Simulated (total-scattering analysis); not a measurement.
# Heating rock-salt NaF: energy and volume

512 atoms of rock-salt NaF were heated step by step at zero pressure. The method: classical molecular dynamics, Lennard-Jones and Coulomb ion parameters for SPC/E (Joung and Cheatham, J. Phys. Chem. B 112, 9020 (2008)), full charges. Each point is an average over 5.2 ps; the energy holds the mean potential energy and 3/2 kT of motion. The run at 1600 K is left out, neither a sound crystal nor a full liquid.

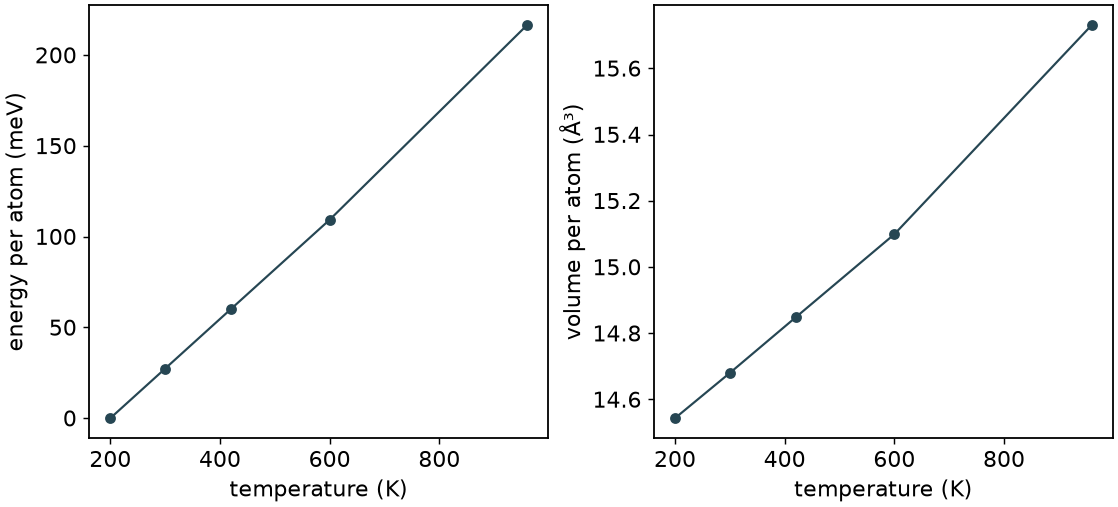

In the crystal the energy rises in a nearly straight line. Up to 420 K its slope is 3.17 k per atom (k is Boltzmann's constant). Classical mechanics gives 3 k for atoms on harmonic springs, half in motion and half in the springs: the rule of Dulong and Petit. The small difference comes from forces that aren't quite harmonic. Quantum effects, which this run leaves out, would lower it at low temperature. The volume per atom grows with it. A straight line up to 420 K means a linear expansion coefficient of 31 × 10⁻⁶ per K (a third of the relative slope of the volume). That is this potential's value, not a measured one. None of the runs shown melted in its few picoseconds. A small perfect crystal without a surface can be heated well beyond its melting point before it melts.

| T (K) | state | energy from the first point (meV/atom) | volume (Å³/atom) |
| --- | --- | --- | --- |
| 200 | crystal | 0.0 | 14.543 |
| 300 | crystal | 27.3 | 14.680 |
| 420 | crystal | 60.1 | 14.848 |
| 600 | crystal | 109.3 | 15.099 |
| 960 | crystal | 216.5 | 15.731 |

Values given without a source come from calculations.

Measured cost: 3.6 min on 1 thread of Intel Xeon Platinum 8259CL at 2.50GHz (Skylake/Cascade Lake), shared host (LAMMPS, dynamics of 58333 steps in all, NaF, 512 atoms).
